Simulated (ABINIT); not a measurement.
# K2S (Fm-3m): G0W0 in ABINIT against the screening cutoff in the self-energy

Wanted: the cheapest screening cutoff in the self-energy that holds the gap of K2S (Fm-3m).

Calculated with ABINIT 10.8.3; PBE and many-body steps on it, plane waves.

**1. Set-up**

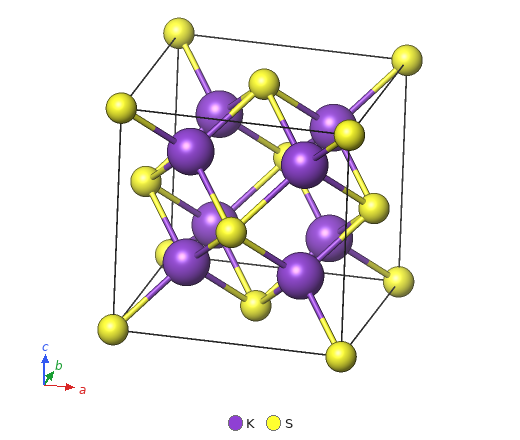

Start, viewed slightly off an axis; potassium purple, sulfur yellow. This picture shows the conventional cell, with its axes. Some periodic images of atoms are drawn too.

The cell and positions come from the Crystallography Open Database and are kept as given unless a step says otherwise.

**2. Screening, 2×2×2 mesh, 176 bands, screening to 176.9 eV**

This step: ABINIT 10.8.3; RPA screening on PBE, plane waves, norm-conserving pseudopotentials.

The RPA dielectric matrix is built and inverted for each q.

The input, run.abi:

```
acell 3*1.0 Angstrom
rprim 
  -0.000000000000 3.695500000000 3.695500000000
  3.695500000000 -0.000000000000 3.695500000000
  3.695500000000 3.695500000000 -0.000000000000
ntypat 2
znucl 19 16
natom 3
typat 1 1 2
xred 
  0.250000000000 0.250000000000 0.250000000000
  0.750000000000 0.750000000000 0.750000000000
  0.000000000000 0.000000000000 0.000000000000
pp_dirpath "pseudos"
pseudos "K.upf, S.upf"
ecut 33
ngkpt 2 2 2
nshiftk 1
shiftk 0 0 0
kptopt 1
chksymbreak 0
istwfk *1
occopt 1
irdwfk 1
optdriver 3
nband 176
ecuteps 6.5
inclvkb 2
awtr 1
symchi 1
indata_prefix "in"
outdata_prefix "out"
tmpdata_prefix "tmp"
```

The run is started by

```
$ OMP_NUM_THREADS=1 mpirun -n 4 abinit run.abi > log
```

What it wrote:

```text
.Version 10.8.3 of ABINIT. v10.8.2 released Aug 2026.

 Symmetries : space group Fm -3 m (#225); Bravais cF (face-center cubic)
[... echo of the input left out ...]
== DATASET  1 ==================================================================
-   mpi_nproc: 4, omp_nthreads: 1 (-1 if OMP is not activated)

--- !DatasetInfo
iteration_state: {dtset: 1, }
dimensions: {natom: 3, nkpt: 3, mband: 176, nsppol: 1, nspinor: 1, nspden: 1, mpw: 6218, }
cutoff_energies: {ecut:  33.0, pawecutdg:  -1.0, }
electrons: {nelect:   2.40000000E+01, charge:   0.00000000E+00, occopt:   1.00000000E+00, tsmear:   1.00000000E-02, }

 SCREENING: Calculation of the susceptibility and dielectric matrices

 Based on a program developped by R.W. Godby, V. Olevano, G. Onida, and L. Reining.
 Incorporated in ABINIT by V. Olevano, G.-M. Rignanese, and M. Torrent.
.Using double precision arithmetic ; gwpc =  8

[... cell and pseudopotentials left out ...]
--------------------------------------------------------------------------------

 ==== K-mesh for the wavefunctions ====
 Number of points in the irreducible wedge :     3
[... list of points left out ...]
 Together with 48 symmetry operations and time-reversal symmetry
 yields     8 points in the full Brillouin Zone.

 ==== Q-mesh for the screening function ====
 Number of points in the irreducible wedge :     3
[... list of points left out ...]
 Together with 48 symmetry operations and time-reversal symmetry
 yields     8 points in the full Brillouin Zone.

 setmesh: FFT mesh size selected  =    40x   40x   40
          total number of points  =        64000

 vcoul_init : cutoff-mode = AUXILIARY_FUNCTION
 q-points for optical limit:   1
     1)      0.000010    0.000020    0.000030

- screening: taking advantage of time-reversal symmetry
- Maximum band index for partially occupied states nbvw = 12
- Remaining bands to be divided among processors   nbcw = 164
- Number of bands treated by each node ~41

 Number of electrons calculated from density =   24.0000; Expected =   24.0000
 average of density, n =  0.035234
 r_s =    1.8923
 omega_plasma =   18.1067 [eV]

 calculating chi0 at frequencies [eV] :
  1    0.000000E+00    0.000000E+00
  2    0.000000E+00    1.810665E+01

--------------------------------------------------------------------------------
  q-point number  1        q = ( 0.000000, 0.000000, 0.000000) [r.l.u.]
--------------------------------------------------------------------------------
[... chi0 elements left out ...]
 For q-point:  0.000010 0.000020 0.000030
  dielectric constant =   3.5186
  dielectric constant without local fields =   4.2880

  Average fulfillment of the sum rule on Im[epsilon] for q-point    1 :     71.89  [%]
[... wings left out ...]
  q-point number  2        q = ( 0.500000, 0.000000, 0.000000) [r.l.u.]
--------------------------------------------------------------------------------
[... chi0 elements left out ...]
  Average fulfillment of the sum rule on Im[epsilon] for q-point    2 :     75.26  [%]

 [... 1 further q-points ...]
```

The job ended after 12 s (4 MPI ranks of Arm Neoverse V2, shared host; peak memory 1.2 GiB; 49 s of CPU time).

Numbers from this step:

```
ε∞ with local fields, on this mesh, along the program's q direction : 3.519
the same without local fields                                       : 4.288
plasma frequency                                                    : 18.11 eV
plane waves in the screening matrix                                 : 537
```

Local fields lower ε∞ by 18 %. On a Γ-centred mesh this coarse the value itself is usually too large, while a short band sum pulls it down.

**3. 0.7 Ha**

This step: G0W0 on PBE, plane waves, norm-conserving pseudopotentials.

run.abi: that of step 2 with these lines changed.

```diff
@@ -24,8 +24,17 @@
 irdwfk 1
-optdriver 3
+optdriver 4
 nband 176
-ecuteps 6.5
-inclvkb 2
-awtr 1
-symchi 1
+gwcalctyp 0
+ecutsigx 33
+symsigma 1
+nkptgw 2
+kptgw 
+  0.5000000000 0.5000000000 0.0000000000
+  0.0000000000 0.0000000000 0.0000000000
+bdgw 
+  11 14
+  10 15
+ecuteps 0.7
+irdscr 1
+ppmodel 1
 indata_prefix "in"
```

What it wrote:

```text
.Version 10.8.3 of ABINIT. v10.8.2 released Aug 2026.

 Symmetries : space group Fm -3 m (#225); Bravais cF (face-center cubic)
[... echo of the input left out ...]
== DATASET  1 ==================================================================
-   mpi_nproc: 4, omp_nthreads: 1 (-1 if OMP is not activated)

--- !DatasetInfo
iteration_state: {dtset: 1, }
dimensions: {natom: 3, nkpt: 3, mband: 176, nsppol: 1, nspinor: 1, nspden: 1, mpw: 6218, }
cutoff_energies: {ecut:  33.0, pawecutdg:  -1.0, }
electrons: {nelect:   2.40000000E+01, charge:   0.00000000E+00, occopt:   1.00000000E+00, tsmear:   1.00000000E-02, }

 SIGMA: Calculation of the GW corrections

 Based on a program developped by R.W. Godby, V. Olevano, G. Onida, and L. Reining.
 Incorporated in ABINIT by V. Olevano, G.-M. Rignanese, and M. Torrent.
.Using double precision arithmetic ; gwpc =  8

[... cell and pseudopotentials left out ...]
--------------------------------------------------------------------------------

 ==== K-mesh for the wavefunctions ====
 Number of points in the irreducible wedge :     3
[... list of points left out ...]
 Together with 48 symmetry operations and time-reversal symmetry
 yields     8 points in the full Brillouin Zone.

 ==== Q-mesh for screening function ====
 Number of points in the irreducible wedge :     3
[... list of points left out ...]
 Together with 48 symmetry operations and time-reversal symmetry
 yields     8 points in the full Brillouin Zone.

 vcoul_init : cutoff-mode = AUXILIARY_FUNCTION
 q-points for optical limit:   1
     1)      0.000010    0.000020    0.000030
 setmesh: FFT mesh size selected  =    54x   54x   54
          total number of points  =       157464

 Number of electrons calculated from density =   24.0000; Expected =   24.0000
 average of density, n =  0.035234
 r_s =    1.8923
 omega_plasma =   18.1067 [eV]

 === KS Band Gaps ===
  >>>> For spin  1
   Minimum direct gap =   2.5968 [eV], located at k-point      :   0.0000  0.0000  0.0000
   Fundamental gap    =   2.3953 [eV], Top of valence bands at :   0.5000  0.5000  0.0000
                                       Bottom of conduction at :   0.0000  0.0000  0.0000
 SIGMA fundamental parameters:
 PLASMON POLE MODEL  1
 number of plane-waves for SigmaX                 6183
 number of plane-waves for SigmaC and W             15
 number of plane-waves for wavefunctions          6183
 number of bands                                   176
 number of independent spin polarizations            1
 number of spinorial components                      1
 number of k-points in IBZ                           3
 number of q-points in IBZ                           3
 number of symmetry operations                      48
 number of k-points in BZ                            8
 number of q-points in BZ                            8
 number of frequencies for dSigma/dE                 9
 frequency step for dSigma/dE [eV]                0.25
 number of omega for Sigma on real axis              0
 max omega for Sigma on real axis  [eV]           0.00
 zcut for avoiding poles [eV]                     0.10

 EPSILON^-1 parameters (SCR file):
 dimension of the eps^-1 matrix on file            537
 dimension of the eps^-1 matrix used                15
 number of plane-waves for wavefunctions          6183
 number of bands                                   176
 number of q-points in IBZ                           3
 number of frequencies                               2
 number of real frequencies                          1
 number of imag frequencies                          1

 matrix elements of self-energy operator (all in [eV])

 Perturbative Calculation

--- !SelfEnergy_ee
iteration_state: {dtset: 1, }
kpoint     : [   0.500,    0.500,    0.000, ]
spin       : 1
KS_gap     :    3.516
QP_gap     :    4.717
Delta_QP_KS:    1.201
data: !SigmaeeData |
     Band     E0 <VxcDFT>   SigX SigC(E0)      Z dSigC/dE  Sig(E)    E-E0       E
       11   1.680 -12.042 -15.038   2.105   0.826  -0.211 -12.777  -0.735   0.945
       12   1.680 -12.042 -15.038   2.105   0.826  -0.211 -12.777  -0.735   0.945
       13   5.196  -5.893  -2.507  -2.836   0.847  -0.180  -5.427   0.466   5.663
       14   6.983  -8.456  -3.827  -2.898   0.845  -0.183  -6.993   1.463   8.446

--- !SelfEnergy_ee
iteration_state: {dtset: 1, }
kpoint     : [   0.000,    0.000,    0.000, ]
spin       : 1
KS_gap     :    2.597
QP_gap     :    3.849
Delta_QP_KS:    1.252
data: !SigmaeeData |
     Band     E0 <VxcDFT>   SigX SigC(E0)      Z dSigC/dE  Sig(E)    E-E0       E
       10   1.479 -11.640 -14.598   2.078   0.825  -0.213 -12.365  -0.725   0.753
       11   1.479 -11.640 -14.598   2.078   0.825  -0.213 -12.365  -0.725   0.753
       12   1.479 -11.640 -14.598   2.078   0.825  -0.213 -12.365  -0.725   0.753
       13   4.075  -6.259  -2.801  -2.837   0.848  -0.179  -5.732   0.527   4.602
       14   7.147  -8.988  -4.067  -2.923   0.845  -0.184  -7.300   1.687   8.835
       15   7.147  -8.988  -4.067  -2.923   0.845  -0.184  -7.300   1.687   8.835

== END DATASET(S) ==============================================================
================================================================================

 -outvars: echo values of variables after computation  --------
           etotal      0.0000000000E+00
            nband         176
             nkpt           3
          spgroup         225
 [... the other variables as echoed above ...]

 Calculation completed.
```

Wall time 3.1 s (4 MPI ranks); peak memory 0.73 GiB.

This step gave:

- G0W0 gap on the points computed: 3.657 eV
- starting gap on the mesh: 2.395 eV
- k of the valence top: 0.5, 0.5, 0
- k of the conduction bottom: 0, 0, 0
- Z at the valence top: 0.826
- Z at the conduction bottom: 0.848
- least direct G0W0 gap on the computed points: 3.849 eV

**4. 1.3 Ha**

run.abi: that of step 3 with these lines changed.

```diff
@@ -36,3 +36,3 @@
   10 15
-ecuteps 0.7
+ecuteps 1.3
 irdscr 1
```

What it wrote:

```text
.Version 10.8.3 of ABINIT. v10.8.2 released Aug 2026.

 Symmetries : space group Fm -3 m (#225); Bravais cF (face-center cubic)
[... echo of the input left out ...]
== DATASET  1 ==================================================================
-   mpi_nproc: 4, omp_nthreads: 1 (-1 if OMP is not activated)

--- !DatasetInfo
iteration_state: {dtset: 1, }
dimensions: {natom: 3, nkpt: 3, mband: 176, nsppol: 1, nspinor: 1, nspden: 1, mpw: 6218, }
cutoff_energies: {ecut:  33.0, pawecutdg:  -1.0, }
electrons: {nelect:   2.40000000E+01, charge:   0.00000000E+00, occopt:   1.00000000E+00, tsmear:   1.00000000E-02, }

 SIGMA: Calculation of the GW corrections

 Based on a program developped by R.W. Godby, V. Olevano, G. Onida, and L. Reining.
 Incorporated in ABINIT by V. Olevano, G.-M. Rignanese, and M. Torrent.
.Using double precision arithmetic ; gwpc =  8

[... cell and pseudopotentials left out ...]
--------------------------------------------------------------------------------

 ==== K-mesh for the wavefunctions ====
 Number of points in the irreducible wedge :     3
[... list of points left out ...]
 Together with 48 symmetry operations and time-reversal symmetry
 yields     8 points in the full Brillouin Zone.

 ==== Q-mesh for screening function ====
 Number of points in the irreducible wedge :     3
[... list of points left out ...]
 Together with 48 symmetry operations and time-reversal symmetry
 yields     8 points in the full Brillouin Zone.

 vcoul_init : cutoff-mode = AUXILIARY_FUNCTION
 q-points for optical limit:   1
     1)      0.000010    0.000020    0.000030
 setmesh: FFT mesh size selected  =    54x   54x   54
          total number of points  =       157464

 Number of electrons calculated from density =   24.0000; Expected =   24.0000
[...]
number of omega for Sigma on real axis              0
 max omega for Sigma on real axis  [eV]           0.00
 zcut for avoiding poles [eV]                     0.10

 EPSILON^-1 parameters (SCR file):
 dimension of the eps^-1 matrix on file            537
 dimension of the eps^-1 matrix used                59
 number of plane-waves for wavefunctions          6183
 number of bands                                   176
 number of q-points in IBZ                           3
 number of frequencies                               2
 number of real frequencies                          1
 number of imag frequencies                          1

 matrix elements of self-energy operator (all in [eV])

 Perturbative Calculation

--- !SelfEnergy_ee
iteration_state: {dtset: 1, }
kpoint     : [   0.500,    0.500,    0.000, ]
spin       : 1
KS_gap     :    3.516
QP_gap     :    4.734
Delta_QP_KS:    1.218
data: !SigmaeeData |
     Band     E0 <VxcDFT>   SigX SigC(E0)      Z dSigC/dE  Sig(E)    E-E0       E
       11   1.680 -12.042 -15.038   1.976   0.789  -0.267 -12.846  -0.804   0.876
       12   1.680 -12.042 -15.038   1.976   0.789  -0.267 -12.846  -0.804   0.876
       13   5.196  -5.893  -2.507  -2.897   0.845  -0.183  -5.479   0.414   5.610
[...]
--- !SelfEnergy_ee
iteration_state: {dtset: 1, }
kpoint     : [   0.000,    0.000,    0.000, ]
spin       : 1
KS_gap     :    2.597
QP_gap     :    3.806
Delta_QP_KS:    1.209
data: !SigmaeeData |
     Band     E0 <VxcDFT>   SigX SigC(E0)      Z dSigC/dE  Sig(E)    E-E0       E
[...]
14   7.147  -8.988  -4.067  -3.198   0.836  -0.196  -7.547   1.441   8.588
       15   7.147  -8.988  -4.067  -3.198   0.836  -0.196  -7.547   1.441   8.588

== END DATASET(S) ==============================================================
================================================================================

 -outvars: echo values of variables after computation  --------
           etotal      0.0000000000E+00
            nband         176
             nkpt           3
          spgroup         225
 [... the other variables as echoed above ...]

 Calculation completed.
```

Elapsed: 3.3 s, on 4 MPI ranks; peak memory 0.76 GiB.

This step gave:

| Quantity | Value |
| --- | --- |
| G0W0 gap on the points computed | 3.594 eV |
| starting gap on the mesh | 2.395 eV |
| k of the valence top | 0.5, 0.5, 0 |
| k of the conduction bottom | 0, 0, 0 |
| Z at the valence top | 0.789 |
| Z at the conduction bottom | 0.843 |
| least direct G0W0 gap on the computed points | 3.806 eV |

**5. 2.3 Ha**

The self-energy is evaluated for the states that the input lists, and the levels follow from it, in one-shot runs by the linearised quasiparticle equation.

run.abi: that of step 4 with these lines changed.

```diff
@@ -36,3 +36,3 @@
   10 15
-ecuteps 1.3
+ecuteps 2.3
 irdscr 1
```

What it wrote:

```text
.Version 10.8.3 of ABINIT. v10.8.2 released Aug 2026.

 Symmetries : space group Fm -3 m (#225); Bravais cF (face-center cubic)
[... echo of the input left out ...]
== DATASET  1 ==================================================================
-   mpi_nproc: 4, omp_nthreads: 1 (-1 if OMP is not activated)

--- !DatasetInfo
iteration_state: {dtset: 1, }
dimensions: {natom: 3, nkpt: 3, mband: 176, nsppol: 1, nspinor: 1, nspden: 1, mpw: 6218, }
cutoff_energies: {ecut:  33.0, pawecutdg:  -1.0, }
[...]
Band     E0 <VxcDFT>   SigX SigC(E0)      Z dSigC/dE  Sig(E)    E-E0       E
[...]
14   7.147  -8.988  -4.067  -3.216   0.834  -0.198  -7.565   1.423   8.570
       15   7.147  -8.988  -4.067  -3.216   0.834  -0.198  -7.565   1.423   8.570

== END DATASET(S) ==============================================================
================================================================================

 -outvars: echo values of variables after computation  --------
           etotal      0.0000000000E+00
            nband         176
             nkpt           3
          spgroup         225
 [... the other variables as echoed above ...]

 Calculation completed.
```

The job ended after 4 s (4 MPI ranks; peak memory 0.74 GiB; 15 s of CPU time).

Numbers from this step:

```yaml
g0w0_gap_on_the_points_computed: 3.716 eV
starting_gap_on_the_mesh: 2.395 eV
k_of_the_valence_top: 0.5, 0.5, 0
k_of_the_conduction_bottom: 0, 0, 0
least_direct_g0w0_gap_on_the_computed_points: 3.924 eV
```

The gap on the mesh goes from 2.40 eV to 3.72 eV, a correction of +1.32 eV.

**6. 3.2 Ha**

run.abi: that of step 5 with these lines changed.

```diff
@@ -36,3 +36,3 @@
   10 15
-ecuteps 2.3
+ecuteps 3.2
 irdscr 1
```

What it wrote:

```text
.Version 10.8.3 of ABINIT. v10.8.2 released Aug 2026.

 Symmetries : space group Fm -3 m (#225); Bravais cF (face-center cubic)
[... echo of the input left out ...]
== DATASET  1 ==================================================================
-   mpi_nproc: 4, omp_nthreads: 1 (-1 if OMP is not activated)

--- !DatasetInfo
iteration_state: {dtset: 1, }
dimensions: {natom: 3, nkpt: 3, mband: 176, nsppol: 1, nspinor: 1, nspden: 1, mpw: 6218, }
cutoff_energies: {ecut:  33.0, pawecutdg:  -1.0, }
[...]
Band     E0 <VxcDFT>   SigX SigC(E0)      Z dSigC/dE  Sig(E)    E-E0       E
[...]
14   7.147  -8.988  -4.067  -3.207   0.834  -0.200  -7.559   1.429   8.576
       15   7.147  -8.988  -4.067  -3.207   0.834  -0.200  -7.559   1.429   8.576

== END DATASET(S) ==============================================================
================================================================================

 -outvars: echo values of variables after computation  --------
           etotal      0.0000000000E+00
            nband         176
             nkpt           3
          spgroup         225
 [... the other variables as echoed above ...]

 Calculation completed.
```

It took 5.1 s on 4 MPI ranks; peak memory 0.75 GiB; 20 s of CPU time.

This step gave:

- G0W0 gap on the points computed: 3.798 eV
- starting gap on the mesh: 2.395 eV
- k of the valence top: 0.5, 0.5, 0
- k of the conduction bottom: 0, 0, 0
- least direct G0W0 gap on the computed points: 4.001 eV

Against the run before, the gap moves by +0.082 eV.

[end of part 1 of 2]

[Paths, hosts, dates, memory and timing lines, banners, echoed tables and standing remarks are left out of the program output.]

[Logs are printed without paths, hosts, clocks, repeated set-up lines and the standing remarks that a program may print on its own settings, such as how far it seeks lower states.]

[Runs of the session that timed out or met a known fault of the program may be left out.]

[Hosts, paths, dates, database ids (printed as entryN), source tags and the programs' standing remarks are cut or masked in the printed files.]

[G0W0 gaps are taken among the corrected bands and points alone; a level outside them can change the order at an edge.]

[Where the unnamed code stands beside ABINIT at settings called matched, ABINIT's density can come from a denser mesh and the files from another edition; pairs whose starting gaps differed by over 0.03 eV were left out, so agreement reads better than it is.]
